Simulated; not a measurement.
**Trans-Co(NH3)2(tfac)2 (C₁₀H₁₄CoF₆N₂O₄): geometry, orbitals and charge**

Aim: characterise trans-Co(NH3)2(tfac)2 (C₁₀H₁₄CoF₆N₂O₄) as a quartet: its structure, frontier levels and distribution of charge and spin.

Computed with an electronic-structure code, Gaussian basis. Level: UKS PBE0-D4/def2-TZVP.

Levels to be run: a search for the lowest solution at PBE-D4/def2-SVP; a single point at PBE0-D4/def2-TZVP.

2 further runs of the same task are left out: 2 set aside as unsound or not needed.

### 1 The relaxed structure

The quartet was relaxed beforehand with r2SCAN-D4/def2-SVP.

37 atoms, charge 0, spin multiplicity 4.

Atoms are counted from 1 here; the program's logs count them from 0.

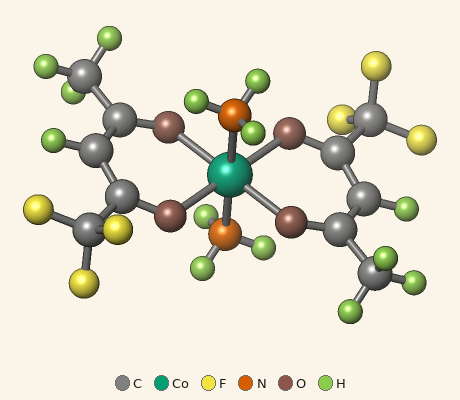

The geometry (carbon grey, cobalt teal, fluorine yellow, nitrogen orange, oxygen brown, hydrogen green).

No spin-orbit coupling is included.

Bonds by kind at the end (by distance):

```tsv
bond	count	shortest (Å)	longest (Å)
C–C	8	1.401	1.535
C–F	6	1.341	1.344
Co–O	4	2.038	2.041
C–O	4	1.261	1.262
Co–N	2	2.155	2.155
C–H	8	1.090	1.103
```

### 2 Searching for the lowest solution, PBE-D4/def2-SVP

start.molden holds the orbitals of an earlier run on this state, given as this run's starting guess.

in.yaml

```yaml
crystal:
  periodic: [false, false, false]
  atoms:
    - {symbol: C, position_ang: [2.813886, 0.946009, 0.000439]}
    - {symbol: C, position_ang: [4.290375, 0.633316, 0.031968]}
    - {symbol: C, position_ang: [2.404281, 2.290062, -0.231106]}
    - {symbol: C, position_ang: [1.076368, 2.721440, -0.114482]}
    - {symbol: C, position_ang: [0.781199, 4.221533, -0.251323]}
    - {symbol: C, position_ang: [-2.815305, -0.946296, -0.000297]}
    - {symbol: C, position_ang: [-4.292355, -0.637080, -0.035649]}
    - {symbol: C, position_ang: [-2.403711, -2.289365, 0.233680]}
    - {symbol: C, position_ang: [-1.075315, -2.718996, 0.116365]}
    - {symbol: C, position_ang: [-0.777430, -4.218361, 0.254310]}
    - {symbol: Co, position_ang: [-0.001403, 0.002214, 0.000093]}
    - {symbol: F, position_ang: [-0.078421, 4.432354, -1.261369]}
    - {symbol: F, position_ang: [1.875587, 4.964121, -0.493286]}
    - {symbol: F, position_ang: [0.214213, 4.689797, 0.870235]}
    - {symbol: F, position_ang: [-1.870715, -4.963282, 0.492932]}
    - {symbol: F, position_ang: [0.079455, -4.426914, 1.267289]}
    - {symbol: F, position_ang: [-0.205600, -4.685469, -0.865113]}
    - {symbol: N, position_ang: [-0.267696, -0.184517, 2.130822]}
    - {symbol: N, position_ang: [0.265833, 0.185229, -2.130635]}
    - {symbol: O, position_ang: [2.027580, -0.016533, 0.215981]}
    - {symbol: O, position_ang: [0.039481, 2.036717, 0.105935]}
    - {symbol: O, position_ang: [-2.030461, 0.017304, -0.216596]}
    - {symbol: O, position_ang: [-0.039810, -2.032905, -0.105863]}
    - {symbol: H, position_ang: [-1.028877, -0.819494, 2.381362]}
    - {symbol: H, position_ang: [-0.472177, 0.718081, 2.563297]}
    - {symbol: H, position_ang: [0.581586, -0.548182, 2.566605]}
    - {symbol: H, position_ang: [-0.587354, 0.534638, -2.570310]}
    - {symbol: H, position_ang: [0.483529, -0.717033, -2.557120]}
    - {symbol: H, position_ang: [1.018665, 0.829192, -2.382921]}
    - {symbol: H, position_ang: [4.485095, -0.269135, -0.567045]}
    - {symbol: H, position_ang: [4.581610, 0.391470, 1.067562]}
    - {symbol: H, position_ang: [4.913745, 1.464267, -0.323781]}
    - {symbol: H, position_ang: [3.172707, 3.042111, -0.411198]}
    - {symbol: H, position_ang: [-4.488165, 0.277540, 0.543989]}
    - {symbol: H, position_ang: [-4.913286, -1.462101, 0.337955]}
    - {symbol: H, position_ang: [-4.585868, -0.419263, -1.076089]}
    - {symbol: H, position_ang: [-3.171236, -3.042448, 0.413353]}
basis:
  gaussian: {orbitals: def2-SVP, fitting: {mean_field: def2-universal-jkfit}, initial_orbitals: start.molden}
magnetization: {spin_polarized: true, initial_magnetization: 3}
hamiltonian: {xc: pbe, dispersion: d4}
output: {orbitals: {seedname: orbitals}}
```

Run with:

```bash
$ dft run in.yaml --threads 2 --pin off --events-out ev --progress --plain --max-ram 22528MiB --backend cuda --devices 0, --max-vram 18GiB
```

Output:

```text
Functional definition: PBE
  name "PBE"
  cite "Perdew, Burke & Ernzerhof, Phys. Rev. Lett. 77, 3865 (1996) doi:10.1103/PhysRevLett.77.3865"
  parent pbe
  parameter kappa = 0.804
  parameter beta = 0.06672455060314922
  exchange = pbe_x(kappa = kappa, mu = beta*pi^2/3)
  correlation = pbe_c(beta = beta)
2190 factors; integrals over basis functions are off by at most 2.4e-1 eV
mean field evaluation 1: about -75266.6572 eV, gradient 2.0e2 eV
mean field evaluation 2: about -75343.6588 eV, gradient 1.4e2 eV
mean field evaluation 4: about -75530.9036 eV, gradient 6.8e1 eV
mean field evaluation 8: about -75618.5640 eV, gradient 5.1e0 eV
mean field evaluation 16: about -75619.1830 eV, gradient 2.5e-1 eV
mean field evaluation 32: about -75618.5014 eV, gradient 1.3e1 eV
mean field evaluation 64: about -75619.1842 eV, gradient 1.1e-5 eV
mean field evaluation 96: about -75616.5821 eV, gradient 7.2e0 eV
mean field evaluation 128: about -75618.5726 eV, gradient 2.0e0 eV
mean field -75619.18418310 eV, -2778.9537622048 hartree, gradient 7.0e-6 eV, S^2 3.774520; 9 other end points of the search recorded, 0 dependent functions left out
reference -75619.18425346 eV, -2778.9537647905 hartree; 102, 99 occupied and 307, 310 virtual orbitals, 2190 factors
Total energy: -75620.41655109 eV, -2778.9990508931 hartree
```

Wall time 37 s (1 × H100 (card shared with other runs) with 2 threads of AMD EPYC 7R13, shared host); peak host memory 1.1 GiB.

From the report: HOMO -3.63 eV, LUMO -3.02 eV (over both spins); ⟨S²⟩ 3.775 (pure: 3.75).

### 3 Single point, PBE0-D4/def2-TZVP

in.yaml, as its differences from that of step 2:

```diff
@@ -41,5 +41,6 @@
 basis:
-  gaussian: {orbitals: def2-SVP, fitting: {mean_field: def2-universal-jkfit}, initial_orbitals: start.molden}
+  gaussian: {orbitals: def2-TZVP, fitting: {mean_field: def2-universal-jkfit}, initial_orbitals: start.molden}
 magnetization: {spin_polarized: true, initial_magnetization: 3}
-hamiltonian: {xc: pbe, dispersion: d4}
+hamiltonian: {xc: pbe0, dispersion: d4}
+scf: {omitted_lower_state_checks: [starts]}
 output: {orbitals: {seedname: orbitals}}
```

Launched as before.

Output, shortened:

```text
Functional definition: PBE0
  name "PBE0"
  cite "Adamo & Barone, J. Chem. Phys. 110, 6158 (1999) doi:10.1063/1.478522"
  cite "Perdew, Burke & Ernzerhof, Phys. Rev. Lett. 77, 3865 (1996) doi:10.1103/PhysRevLett.77.3865"
  parent pbe
[...]
2190 factors; integrals over basis functions are off by at most 1.6e0 eV
[...]
mean field -75669.27483515 eV, -2780.7945597150 hartree, gradient 6.0e-6 eV, S^2 3.759781; 0 other end points of the search recorded, 0 dependent functions left out
reference -75669.27488660 eV, -2780.7945616058 hartree; 102, 99 occupied and 709, 712 virtual orbitals, 2190 factors
Total energy: -75670.34611822 eV, -2780.8339286416 hartree
Checks for a lower state left out: starts
```

It took 18 s on 1 × H100 (card shared with other runs) with 2 threads of AMD EPYC 7R13, shared host; peak host memory 1.4 GiB.

HOMO -6.38 eV, LUMO -1.55 eV (over both spins); ⟨S²⟩ 3.760 (pure: 3.75).

Mulliken charges, from this run's orbitals:

C1 0.35; C2 -0.39; C3 -0.43; C4 0.21; C5 0.45; C6 0.35; C7 -0.39; C8 -0.43; C9 0.21; C10 0.45; Co11 0.63; F12 -0.16; F13 -0.17; F14 -0.16; F15 -0.17; F16 -0.16; F17 -0.16; N18 -0.62; N19 -0.62; O20 -0.39; O21 -0.39; O22 -0.39; O23 -0.39; H24 0.27; H25 0.27; H26 0.27; H27 0.27; H28 0.27; H29 0.27; H30 0.14; H31 0.14; H32 0.13; H33 0.14; H34 0.14; H35 0.13; H36 0.14; H37 0.14

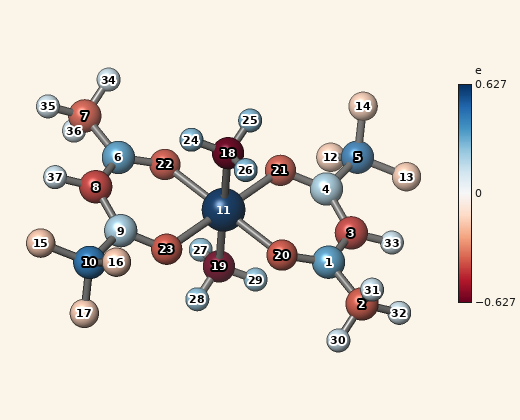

Mulliken charges, from this run's orbitals, as colours on the atoms.

Mulliken spin populations:

C1 0.00; C2 0.00; C3 0.01; C4 0.00; C5 0.01; C6 0.00; C7 0.00; C8 0.01; C9 0.00; C10 0.01; Co11 2.76; F12 0.00; F13 0.00; F14 0.00; F15 0.00; F16 0.00; F17 0.00; N18 0.04; N19 0.04; O20 0.04; O21 0.04; O22 0.04; O23 0.04; H24 0.00; H25 0.00; H26 0.00; H27 0.00; H28 0.00; H29 0.00; H30 0.00; H31 0.00; H32 0.00; H33 0.00; H34 0.00; H35 0.00; H36 0.00; H37 0.00

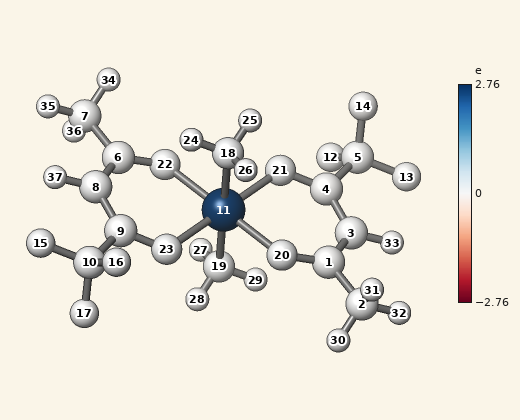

Mulliken spin populations, as colours on the atoms.

Largest Mayer bond orders: C1–O20 1.58; C6–O22 1.58; C9–O23 1.55; C4–O21 1.55; C3–C4 1.38; C8–C9 1.38; C1–C3 1.23; C6–C8 1.23; C10–F17 1.16; C5–F14 1.16.

### 4 Results

| quantity | value |
| --- | --- |
| point group | Ci |
| near neighbours of the metal | N 2.16, N 2.16, O 2.04, O 2.04, O 2.04, O 2.04 Å |
| HOMO, LUMO at PBE0-D4/def2-TZVP (over both spins) | -6.38, -1.55 eV |
| ⟨S²⟩ | 3.760 |
| charge on the metal (Mulliken, PBE0-D4/def2-TZVP) | +0.63 e |
| spin on the metal (Mulliken) | 2.76 |

In words: The metal has 6 near neighbours by the distance rule, from 2.04 to 2.16 Å. Of 3 unpaired electrons, 2.76 sit on the metal by Mulliken's count. No usable vibrations, so a minimum isn't proven. Whether this spin is the lowest isn't tested here.
